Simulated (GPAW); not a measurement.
AlHO2 (delta-AlOOH, Pmn2_1) has these O sites:
A. atom 3: 1 H at 1.05 Å, 2 Al at 1.96 Å and 1 Al at 2.03 Å (distorted tetrahedral, site symmetry m), then 2 H at 2.40 Å and 2 O at 2.55 Å
B. atom 5: 1 H at 1.50 Å, 2 Al at 1.86 Å and 1 Al at 1.88 Å (distorted tetrahedral, site symmetry m), then 2 H at 2.45 Å and 2 O at 2.55 Å

Their O K edges were computed (GPAW, LDA, full core hole (charged cell), 32-atom cell with 6.3 Å between holes, 3×3×3 k points, dipole transitions, Gaussian full width 0.9 eV up to 4 eV, rising linearly to 3.5 eV at 25 eV) and are given in random order.

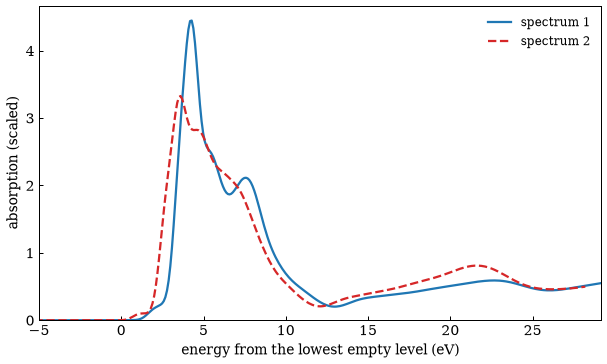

On one photon-energy scale, from the lowest onset; each scaled to a mean of 1 over its first 20 eV.

Question: Which spectrum belongs to which site?

Spectrum 1 is A (onset at +0.88 eV, maxima 3.4 eV (4.45), 6.7 eV (2.11) and 21.8 eV (0.59) above its own zero). Spectrum 2 is B (onset at +0.00 eV, maxima 3.6 eV (3.33) and 21.6 eV (0.81) above its own zero).

Wall times of the underlying runs (GPAW, LDA, AlHO2, cutoff 500 eV), all on 4 MPI ranks of Arm Neoverse V2, shared host:

| run | atoms | k-mesh | spectrum's k-mesh | empty bands | core hole | runs | wall time |
| --- | --- | --- | --- | --- | --- | --- | --- |
| SCF | 8 | 9×6×5 | – | – | – | 1 | 12 s |
| core-level spectrum | 32 | 3×3×3 | 3×3×3 | 137 | FCH | 2 | 3.7 min each |

[Hosts, paths, dates, database ids (printed as entryN), source tags and the programs' standing remarks are cut or masked in the printed files.]

[Lists of maxima count a maximum above −3 eV only where it reaches 4 % of the highest in the window and stands out from its surroundings by 2 % of it (1.5 % where it reaches 55 %); shoulders and weaker maxima are passed over, and of the rest the first, up to two pre-edge ones and the few strongest are named.]
